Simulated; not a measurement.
**Elastic-constant calculation of Li**

The run: elastic-constant calculation of Li (Im-3m, 1 atom in the cell). Method and program: DFT, r2SCAN, PAW with the program's default frozen-core files, scalar-relativistic; elastic constants from stresses of strained cells, no spin polarisation.

The structure derives from an entry of the Crystallography Open Database. It belongs to a series of runs on one base structure; here: under 15 GPa.

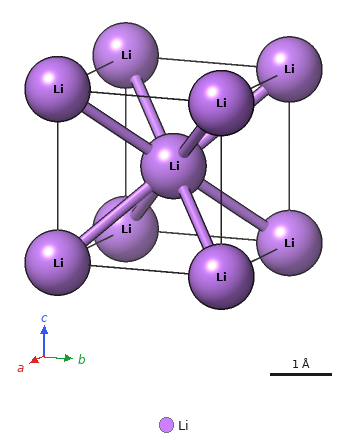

The input geometry (ball-and-stick view of the cell 2 times as large as that of the calculation, set on its symmetry axes, seen slightly off an axis).

Input
```yaml
crystal:
  lattice:
    - [-1.47189775062, 1.47189775062, 1.47189775062]
    - [1.47189775062, -1.47189775062, 1.47189775062]
    - [1.47189775062, 1.47189775062, -1.47189775062]
  atoms:
    - { symbol: Li, position: [0.0, 0.0, 0.0] }
kpoints:
  mp_grid: { grid: [22, 22, 22] }
scf:
  occupations: { method: fermi_dirac, width: 0.1 }
hamiltonian:
  xc: r2scan
  pseudopotentials: { kind: paw }
elastic:
  mode: relaxed_ion
  stencil: two_point
  amplitude: 0.005
```

Run as:
```bash
dft run input.yaml --threads 1 --pin off --max-ram 3072MiB --backend cpu --events-out ev --progress --plain --runs-dir out
```

What the program printed
```
Engine: dft, aarch64-unknown-linux-gnu
Pseudopotentials: kind: paw
Pseudopotential: Li, paw, valence charge 3, recommended cutoff 500 eV (meta_gga), Li.paw
Functional definition: r2SCAN
  parameter k0 = 0.174
  parameter k1 = 0.065
  parameter a1 = 4.9479
  exchange = r2scan_x(k0 = k0, k1 = k1, a1 = a1)
  correlation = r2scan_c
Crystal: 1 atoms, lattice volume = 12.755 Å³
Basis set: ecut = 500 eV, 321 PW (Γ), exchange–correlation on 80×80×80 points (64 copies of the dense FFT grid, shifted against one another)
Bands: 6, of which v1, the nominal top of the filled ones, is band 2 counted from 1 (1 counted from 0)
Symmetry: 48 space group operations
Space group: Im-3m (ITA 229), of the structure as read, at distance tolerance 2.3e-5 Å
k-points: 328 of 10648
Non-local potential: Li, projectors of the file, l = 0: 3, l = 1: 2, l = 2: 1
PAW form: soft (Blöchl's): semilocal exchange-correlation on the pseudo side does not see the compensation charge
PAW one-centre angular grid: Li, 302 points (default); XC on 327 of its mesh's 2665 points in the sphere
Initial density: superposition of atomic densities (neutral atoms: chi_scale 0, normalization atom), corrected by the library's trained network
Initial wavefunctions: pseudopotential atomic-orbital guess
Functional: x = r2scan, c = r2scan; τ floored in thin density (d = 2e-4 eV/Å³)
SCF iter   1: F=—  HF=-204.872064 eV  |F-HF|=—  |Δ(HF+E_count)|=         —  Δρ=2.72e-3  dr2=2.18e-4  dr2_τ=1.80e-3  ethr=1.77e-3  ⟨swp⟩=4.8  Hψ=15915  notcnv=0
preconditioner: auto → none  [metal: Δε(μ)=0.005 eV  Ē_g=15.331 eV  σ=0.100 eV  W_gap=0.01  n_scr=0 (ndim 8)  ℏωp=10.4 eV  f_vac=0.000  D(μ)=0.40/eV (n_scr^D=0)]
SCF iter   2: F=—  HF=-204.873154 eV  |F-HF|=—  |Δ(HF+E_count)|=   1.09e-3  Δρ=1.42e-3  dr2=6.19e-5  dr2_τ=3.25e-6  ethr=7.28e-6  ⟨swp⟩=2.0  Hψ=6525  notcnv=0  defer=35
SCF iter   3: F=—  HF=-204.873156 eV  |F-HF|=—  |Δ(HF+E_count)|=   2.31e-6  Δρ=1.09e-4  dr2=4.04e-7  dr2_τ=2.82e-7  ethr=2.06e-6  ⟨swp⟩=2.0  Hψ=2437  notcnv=0  defer=35
SCF iter   4: F=—  HF=-204.873157 eV  |F-HF|=—  |Δ(HF+E_count)|=   8.11e-7  Δρ=3.29e-5  dr2=3.15e-8  dr2_τ=3.58e-9  ethr=1.35e-8  ⟨swp⟩=2.0  Hψ=2481  notcnv=0  defer=35
SCF iter   5: F=—  HF=-204.873157 eV  |F-HF|=—  |Δ(HF+E_count)|=   4.48e-9  Δρ=4.38e-6  dr2=5.82e-10  dr2_τ=7.64e-11  ethr=1.05e-9  ⟨swp⟩=2.0  Hψ=2439  notcnv=0  defer=35
SCF iter   6: F=—  HF=-204.873157 eV  |F-HF|=—  |Δ(HF+E_count)|=  8.47e-10  Δρ=4.36e-7  dr2=5.73e-12  dr2_τ=5.67e-13  ethr=1.94e-11  ⟨swp⟩=2.5  Hψ=2436  notcnv=0  defer=35
SCF iter   7: F=-204.873157 eV  HF=-204.873157 eV  |F-HF|=2.84e-14  |Δ(HF+E_count)|=  5.68e-12  Δρ=3.07e-8  dr2=2.85e-14  dr2_τ=2.32e-15  ethr=1.00e-12  ⟨swp⟩=2.4  Hψ=6357  notcnv=0
SCF 1 converged in 7 iterations: F = -204.873157 eV  dr2 = 2.85e-14
  greatest PAW one-centre occupation: 0.999 electrons in one spin orbital (limit 2), on the Li atom at site 0 (counted from 0), in its partial waves of l = 0
Initial density: handed on by an earlier stage of this run
Initial wavefunctions: those handed on with the density
iter 1 solved again at ethr=1.00e-12 eV; its pass at ethr=3.10e-3 eV (dr2=2.99e-14 eV) is discarded
SCF iter   1: F=—  HF=-204.873157 eV  |F-HF|=—  |Δ(HF+E_count)|=         —  Δρ=3.07e-8  dr2=2.85e-14  dr2_τ=2.32e-15  ethr=1.00e-12  ⟨swp⟩=1.0  Hψ=17995  notcnv=0
preconditioner: auto → none  [metal: Δε(μ)=0.013 eV  Ē_g=15.451 eV  σ=0.100 eV  W_gap=0.03  n_scr=0 (ndim 8)  ℏωp=10.4 eV  f_vac=0.000  D(μ)=0.40/eV (n_scr^D=0)]
SCF iter   2: F=-204.873157 eV  HF=-204.873157 eV  |F-HF|=5.68e-14  |Δ(HF+E_count)|=  2.84e-14  Δρ=1.44e-8  dr2=6.21e-15  dr2_τ=5.22e-16  ethr=1.00e-12  ⟨swp⟩=3.1  Hψ=3996  notcnv=0
SCF 2 converged in 2 iterations: F = -204.873157 eV  dr2 = 6.21e-15
Crystal: 1 atoms, lattice volume = 12.692 Å³
Symmetry: 16 space group operations
k-points: 834 of 10648
iter 1 solved again at ethr=4.40e-8 eV; its pass at ethr=3.10e-3 eV (dr2=1.32e-6 eV) is discarded
SCF iter   1: F=—  HF=-204.867099 eV  |F-HF|=—  |Δ(HF+E_count)|=         —  Δρ=1.06e-4  dr2=1.28e-6  dr2_τ=4.24e-6  ethr=4.40e-8  ⟨swp⟩=2.0  Hψ=48082  notcnv=0  defer=45
preconditioner: auto → none  [metal: Δε(μ)=0.004 eV  Ē_g=15.499 eV  σ=0.100 eV  W_gap=0.01  n_scr=0 (ndim 8)  ℏωp=10.4 eV  f_vac=0.000  D(μ)=0.40/eV (n_scr^D=0)]
SCF iter   2: F=—  HF=-204.867130 eV  |F-HF|=—  |Δ(HF+E_count)|=   3.16e-5  Δρ=6.16e-5  dr2=4.30e-7  dr2_τ=3.25e-9  ethr=4.27e-8  ⟨swp⟩=2.0  Hψ=6281  notcnv=0  defer=45
SCF iter   3: F=—  HF=-204.867130 eV  |F-HF|=—  |Δ(HF+E_count)|=   6.74e-8  Δρ=9.22e-6  dr2=7.61e-9  dr2_τ=6.50e-10  ethr=1.43e-8  ⟨swp⟩=2.0  Hψ=6185  notcnv=0  defer=45
SCF iter   4: F=—  HF=-204.867130 eV  |F-HF|=—  |Δ(HF+E_count)|=   2.85e-8  Δρ=2.60e-6  dr2=5.37e-10  dr2_τ=2.84e-11  ethr=2.54e-10  ⟨swp⟩=2.0  Hψ=6206  notcnv=0  defer=45
SCF iter   5: F=—  HF=-204.867130 eV  |F-HF|=—  |Δ(HF+E_count)|=   1.52e-9  Δρ=2.71e-7  dr2=3.72e-12  dr2_τ=2.05e-13  ethr=1.79e-11  ⟨swp⟩=2.0  Hψ=6206  notcnv=0  defer=45
SCF iter   6: F=-204.867130 eV  HF=-204.867130 eV  |F-HF|=2.27e-13  |Δ(HF+E_count)|=  1.12e-11  Δρ=2.32e-8  dr2=5.03e-14  dr2_τ=5.61e-15  ethr=1.00e-12  ⟨swp⟩=2.3  Hψ=15220  notcnv=0
SCF 3 converged in 6 iterations: F = -204.867130 eV  dr2 = 5.03e-14
Crystal: 1 atoms, lattice volume = 12.819 Å³
iter 1 solved again at ethr=3.38e-10 eV; its pass at ethr=3.10e-3 eV (dr2=1.01e-8 eV) is discarded
SCF iter   1: F=—  HF=-204.879089 eV  |F-HF|=—  |Δ(HF+E_count)|=         —  Δρ=6.25e-5  dr2=1.02e-8  dr2_τ=7.34e-10  ethr=3.38e-10  ⟨swp⟩=1.9  Hψ=48026  notcnv=0  defer=35
preconditioner: auto → none  [metal: Δε(μ)=0.005 eV  Ē_g=15.407 eV  σ=0.100 eV  W_gap=0.01  n_scr=0 (ndim 8)  ℏωp=10.4 eV  f_vac=0.000  D(μ)=0.40/eV (n_scr^D=0)]
SCF iter   2: F=—  HF=-204.879088 eV  |F-HF|=—  |Δ(HF+E_count)|=   1.87e-6  Δρ=3.13e-5  dr2=2.84e-9  dr2_τ=1.11e-8  ethr=3.38e-10  ⟨swp⟩=2.0  Hψ=6229  notcnv=0  defer=35
SCF iter   3: F=—  HF=-204.879087 eV  |F-HF|=—  |Δ(HF+E_count)|=   6.51e-7  Δρ=6.57e-7  dr2=3.83e-11  dr2_τ=8.22e-12  ethr=9.48e-11  ⟨swp⟩=2.6  Hψ=6337  notcnv=0  defer=35
SCF iter   4: F=—  HF=-204.879087 eV  |F-HF|=—  |Δ(HF+E_count)|=  1.43e-10  Δρ=3.18e-7  dr2=8.15e-12  dr2_τ=6.95e-13  ethr=1.28e-12  ⟨swp⟩=2.0  Hψ=6209  notcnv=0  defer=35
SCF iter   5: F=—  HF=-204.879087 eV  |F-HF|=—  |Δ(HF+E_count)|=  1.04e-11  Δρ=7.95e-8  dr2=5.36e-13  dr2_τ=8.02e-14  ethr=2.72e-13 (applied; sched 1.00e-12)  ⟨swp⟩=2.0  Hψ=6222  notcnv=0  defer=51
SCF iter   6: F=-204.879087 eV  HF=-204.879087 eV  |F-HF|=8.53e-14  |Δ(HF+E_count)|=  1.17e-12  Δρ=2.28e-8  dr2=4.91e-14  dr2_τ=1.97e-15  ethr=1.00e-12  ⟨swp⟩=4.0  Hψ=11362  notcnv=0
SCF 4 converged in 6 iterations: F = -204.879087 eV  dr2 = 4.91e-14
Symmetry: 8 space group operations
k-points: 1530 of 10648
iter 1 solved again at ethr=3.48e-8 eV; its pass at ethr=3.10e-3 eV (dr2=1.05e-6 eV) is discarded
SCF iter   1: F=—  HF=-204.873130 eV  |F-HF|=—  |Δ(HF+E_count)|=         —  Δρ=8.89e-5  dr2=9.81e-7  dr2_τ=1.15e-6  ethr=3.48e-8  ⟨swp⟩=2.0  Hψ=87899  notcnv=0  defer=97
preconditioner: auto → none  [metal: Δε(μ)=0.003 eV  Ē_g=15.452 eV  σ=0.100 eV  W_gap=0.01  n_scr=0 (ndim 8)  ℏωp=10.4 eV  f_vac=0.000  D(μ)=0.40/eV (n_scr^D=0)]
SCF iter   2: F=—  HF=-204.873140 eV  |F-HF|=—  |Δ(HF+E_count)|=   9.57e-6  Δρ=5.70e-5  dr2=4.04e-7  dr2_τ=2.72e-9  ethr=3.27e-8  ⟨swp⟩=2.0  Hψ=11412  notcnv=0  defer=97
SCF iter   3: F=—  HF=-204.873140 eV  |F-HF|=—  |Δ(HF+E_count)|=   2.10e-7  Δρ=1.69e-5  dr2=3.39e-8  dr2_τ=3.85e-10  ethr=1.35e-8  ⟨swp⟩=2.0  Hψ=11011  notcnv=0  defer=97
SCF iter   4: F=—  HF=-204.873140 eV  |F-HF|=—  |Δ(HF+E_count)|=   5.69e-8  Δρ=4.19e-6  dr2=1.97e-9  dr2_τ=5.43e-12  ethr=1.13e-9  ⟨swp⟩=2.0  Hψ=11299  notcnv=0  defer=97
SCF iter   5: F=—  HF=-204.873140 eV  |F-HF|=—  |Δ(HF+E_count)|=   1.83e-9  Δρ=3.96e-7  dr2=1.50e-11  dr2_τ=6.19e-14  ethr=6.58e-11  ⟨swp⟩=2.0  Hψ=11054  notcnv=0  defer=97
SCF iter   6: F=—  HF=-204.873140 eV  |F-HF|=—  |Δ(HF+E_count)|=  1.42e-11  Δρ=3.47e-8  dr2=1.11e-13  dr2_τ=8.53e-16  ethr=5.00e-13 (applied; sched 1.00e-12)  ⟨swp⟩=1.2  Hψ=9404  notcnv=0  defer=101
SCF iter   7: F=-204.873140 eV  HF=-204.873140 eV  |F-HF|=8.53e-14  |Δ(HF+E_count)|=  1.71e-13  Δρ=2.19e-9  dr2=3.31e-16  dr2_τ=5.83e-18  ethr=1.00e-12  ⟨swp⟩=3.0  Hψ=18515  notcnv=0
SCF 5 converged in 7 iterations: F = -204.873140 eV  dr2 = 3.31e-16
iter 1 solved again at ethr=2.36e-11 eV; its pass at ethr=3.10e-3 eV (dr2=7.07e-10 eV) is discarded
SCF iter   1: F=—  HF=-204.873140 eV  |F-HF|=—  |Δ(HF+E_count)|=         —  Δρ=2.45e-6  dr2=7.17e-10  dr2_τ=6.58e-11  ethr=2.36e-11  ⟨swp⟩=1.8  Hψ=87341  notcnv=0  defer=50
preconditioner: auto → none  [metal: Δε(μ)=0.001 eV  Ē_g=15.452 eV  σ=0.100 eV  W_gap=0.00  n_scr=0 (ndim 8)  ℏωp=10.4 eV  f_vac=0.000  D(μ)=0.40/eV (n_scr^D=0)]
SCF iter   2: F=—  HF=-204.873140 eV  |F-HF|=—  |Δ(HF+E_count)|=  7.83e-10  Δρ=1.20e-6  dr2=1.70e-10  dr2_τ=9.06e-13  ethr=2.36e-11  ⟨swp⟩=2.5  Hψ=11322  notcnv=0  defer=50
SCF iter   3: F=—  HF=-204.873140 eV  |F-HF|=—  |Δ(HF+E_count)|=  5.93e-11  Δρ=9.08e-8  dr2=9.33e-13  dr2_τ=9.39e-14  ethr=5.68e-12  ⟨swp⟩=1.0  Hψ=9049  notcnv=0  defer=50
SCF iter   4: F=—  HF=-204.873140 eV  |F-HF|=—  |Δ(HF+E_count)|=  1.11e-12  Δρ=3.42e-8  dr2=1.09e-13  dr2_τ=1.25e-14  ethr=1.00e-12  ⟨swp⟩=3.5  Hψ=19315  notcnv=0
SCF iter   5: F=-204.873140 eV  HF=-204.873140 eV  |F-HF|=5.68e-14  |Δ(HF+E_count)|=  3.41e-13  Δρ=2.09e-9  dr2=4.13e-16  dr2_τ=2.97e-17  ethr=1.00e-12  ⟨swp⟩=3.5  Hψ=19222  notcnv=0
SCF 6 converged in 5 iterations: F = -204.873140 eV  dr2 = 4.13e-16
SCF converged after 2 iterations
Free energy (F): -204.873157 eV
Harris-Foulkes:  -204.873157 eV  (|F-HF|=5.68e-14)
Internal energy: -204.860201 eV  (E = F + TS)
E sigma→0 (E₀):  -204.866679 eV
Entropy (-TS):   -0.012956 eV (-12.956 meV/atom)
Fermi energy:    2.909410 eV
--- Per-component energies (eV) ---
  E_band       = -87.706036
  E_kinetic    = 23.230906
  E_local      = -117.221455  (includes V_loc(G=0)·N_el)
  E_nonlocal   = -33.023355
  E_hartree    = 34.562569
  E_xc         = -10.420794
  E_vxc        = -14.817480  (∫ρ·V_xc dr)
  E_paw        = -21.881689  (= ΣΔE_a)
  E_vpaw       = -15.840181  (= ΣTr[D̂ρ^β])
  E_aug_tail   = -0.000098  (compensation charges beyond the density's cutoff)
  E_vtau       = 0.840489  (kinetic-family band-sum trace: ∫τ·v_τ [+ j·A + Jᵃ·Aᵃ] dr)
  E_ewald      = -80.106285
  E_smearing   = -0.012956  (= −TS)
  E_closure    = 0.000000  (closes the sum)
  Σ components = -204.873157   (vs F -204.873157, Δ=0.00e0)
--- Forces (eV/Å), atoms counted from 1 ---
  atom   1  Li     0.00000000    -0.00000000     0.00000000
  max |Σ_I F_I| component: 3.60e-32 eV/Å
--- Stress (GPa, compression-positive) ---
       15.017951       0.000000       0.000000
       -0.000000      15.017951       0.000000
       -0.000000       0.000000      15.017951
  P = ⅓ Tr σ = 15.0180 GPa (150.180 kbar)
--- Band table (eV; the first three rows and the last of 328) ---
  k-point 0: bands = ["-44.5392", "-1.5777", "24.9966", "24.9966", "24.9966", "30.4553"]
  k-point 1: bands = ["-44.5370", "-1.5297", "24.5367", "24.6183", "24.8672", "29.4267"]
  k-point 2: bands = ["-44.5305", "-1.3854", "23.1372", "23.7617", "24.4900", "28.1879"]
  k-point 327: bands = ["-44.3632", "11.0210", "11.0210", "11.0210", "13.5332", "13.5332"]
--- Elastic constants: 2 strain directions × 2 members + reference (group order 48) ---
  dense FFT box of the reference and of every strained cell: 20×20×20
  strains applied: 11, 23; error gains: componentwise 1.00 (the most a stress slope's error grows in a printed constant), spectral 1.73 (1 for all six strains in a standard setting)
  C = ∂σ_k/∂η_j (tension-positive GPa; Voigt order 11 22 33 23 13 12):
        48.978     58.439     58.439     -0.000      0.000      0.000
        58.439     48.978     58.439      0.000      0.000      0.000
        58.439     58.439     48.978      0.000      0.000      0.000
         0.000     -0.000      0.000      9.808      0.000     -0.000
         0.000      0.000     -0.000     -0.000      9.808     -0.000
         0.000     -0.000     -0.000     -0.000      0.000      9.808
  reference stress σ⁰ (GPa):    -15.018    -15.018    -15.018     -0.000     -0.000     -0.000
  C* (energy form; C + prestress term) asymmetry max|C*_kj − C*_jk| = 1.421e-14 GPa — a small one proves nothing (zero by symmetry where the batch's group is 432, −43m or m−3m); a large one is finite-difference/SCF noise where every solve meets its electron count
  moduli (Voigt/Reuss/Hill, GPa): K = 55.29/55.29/55.29   G = 3.99/-42.78/-19.39   E = -65.88   ν = 0.699
  mechanically stable: NO (min eigenvalue of sym C = -9.46 GPa)
  strain η (Voigt 11):  stress-route row diagonal C_11 = 48.98 GPa, energy-path curvature d²(F+E_count+ΔE)/dδ²/Ω₀ = 48.96 GPa
         δ    σ_11 (GPa)             F (eV)   n_scf  n_hpsi   n_pw
    -5.000e-3     -15.2642        -204.8671303       6   97440    335   relax 0 steps, max|allowed force component| 0.00e0 eV/Å
     5.000e-3     -14.7744        -204.8790869       6   93669    338   relax 0 steps, max|allowed force component| 0.00e0 eV/Å
  strain η (Voigt 23):  stress-route row diagonal C_44 = 9.81 GPa, energy-path curvature d²(F+E_count+ΔE)/dδ²/Ω₀ = 17.30 GPa
         δ    σ_23 (GPa)             F (eV)   n_scf  n_hpsi   n_pw
    -5.000e-3      -0.0490        -204.8731401       7  177572    337   relax 0 steps, max|allowed force component| 0.00e0 eV/Å
     5.000e-3       0.0490        -204.8731401       5  163253    337   relax 0 steps, max|allowed force component| 0.00e0 eV/Å
```

Key numbers

```csv
quantity,value
outcome,converged
space group (tolerance 0.01 Å),Im-3m (229)
electrons treated,3
free energy,−204.8732 eV
Fermi energy,2.909 eV
pressure,15.02 GPa
largest force (length of the vector),under 0.001 eV/Å
hardware,"1 thread of Arm Neoverse V2, 24 GiB of memory available, shared host"
wall time,44 s
peak memory,0.48 GiB
```

Notes

The cell is under a pressure of 15.0 GPa at this level, so it is not at its equilibrium volume.
